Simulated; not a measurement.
## Single-point calculation of C2H7AlO

C2H7AlO, computed with RKS B3LYP-D4/def2-TZVPP.

The geometry comes from this level: PBE0-D4/def2-TZVP.

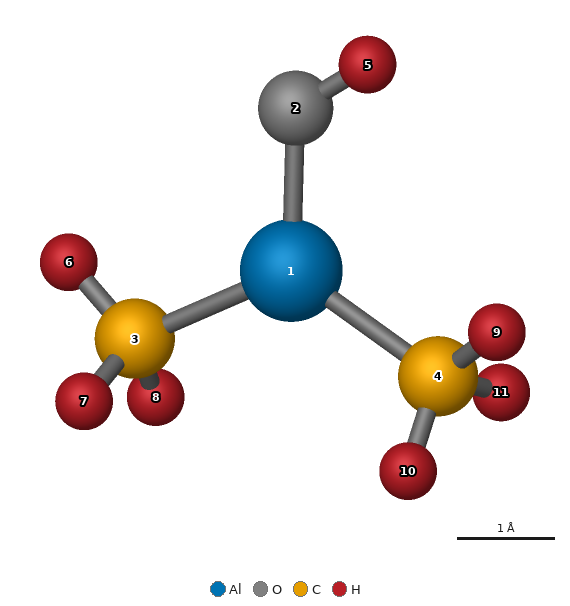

Figure 1. The structure as given in the input (ball-and-stick view, seen at a tilt; atoms are numbered from 1 in the order of the input). Sticks mark near contacts. Bond lengths as drawn: Al–C 1.95 Å, Al–O 1.70 Å, C–H 1.09 to 1.10 Å and H–O 0.96 Å.

**Key numbers**

| quantity | value |
| --- | --- |
| outcome | converged |
| total energy | −10837.5108 eV |
| mean-field energy | −10837.2473 eV |
| dispersion energy | −0.2635 eV |
| SCF solution under orbital rotations | stable |
| hardware | 4 CPU threads, shared host |
| wall time | 1.3 s (CPU time 4.5 s) |
| peak memory | 1.5 GiB |

**The input**
```yaml
crystal:
  periodic: [false, false, false]
  atoms:
    - {symbol: Al, position_ang: [-1.838906, 0.481441, 0.759527]}
    - {symbol: O, position_ang: [-2.029800, -0.979594, -0.097783]}
    - {symbol: C, position_ang: [-1.917830, 2.106892, -0.306195]}
    - {symbol: C, position_ang: [-1.581602, 0.460786, 2.695972]}
    - {symbol: H, position_ang: [-2.003572, -1.836648, 0.323698]}
    - {symbol: H, position_ang: [-2.162297, 1.898153, -1.350116]}
    - {symbol: H, position_ang: [-0.960127, 2.637930, -0.286837]}
    - {symbol: H, position_ang: [-2.665335, 2.804995, 0.084466]}
    - {symbol: H, position_ang: [-1.145033, -0.473888, 3.058190]}
    - {symbol: H, position_ang: [-0.940047, 1.282710, 3.027379]}
    - {symbol: H, position_ang: [-2.541029, 0.586347, 3.210790]}
basis:
  gaussian: {orbitals: def2-TZVPP}
hamiltonian: {xc: {name: B3LYP}, dispersion: d4}
```

Launch command:
```bash
dft run in.yaml --threads 4 --pin off --events-out ev --progress --plain --max-ram 66560MiB --backend cpu
```

**Output**
```
Functional definition: B3LYP
  name "B3LYP"
  cite "Stephens, Devlin, Chabalowski & Frisch, J. Phys. Chem. 98, 11623 (1994) doi:10.1021/j100096a001"
  cite "Becke, Phys. Rev. A 38, 3098 (1988) doi:10.1103/PhysRevA.38.3098"
  cite "Lee, Yang & Parr, Phys. Rev. B 37, 785 (1988) doi:10.1103/PhysRevB.37.785"
  cite "Vosko, Wilk & Nusair, Can. J. Phys. 58, 1200 (1980) doi:10.1139/p80-159"
  parameter a0 = 0.2
  parameter ax = 0.72
  parameter ac = 0.81
  exchange = (1 - a0 - ax)*slater_x + ax*b88_x + a0*exact_x
  correlation = (1 - ac)*vwn_rpa_c + ac*lyp_c
1217 factors; their error is unknown
mean field evaluation 1: about -10818.6643 eV, gradient 9.7e1 eV
mean field evaluation 2: about -10794.6564 eV, gradient 1.4e2 eV
mean field evaluation 4: about -10837.1229 eV, gradient 7.4e0 eV
mean field evaluation 8: about -10837.2456 eV, gradient 6.7e-2 eV
mean field evaluation 16: about -10837.2470 eV, gradient 6.4e-5 eV
mean field -10837.24701004 eV, -398.2614818693 hartree, gradient 6.4e-5 eV, S^2 0.000000; 0 other end points of the search recorded, 0 dependent functions left out
reference -10837.24730260 eV, -398.2614926203 hartree; 20, 20 occupied and 213, 213 virtual orbitals, 1217 factors
Total energy: -10837.51080725 eV, -398.2711762376 hartree
```

Hardware used: 4 threads of AMD EPYC 7R13. The machine was shared, and the program was a development build.
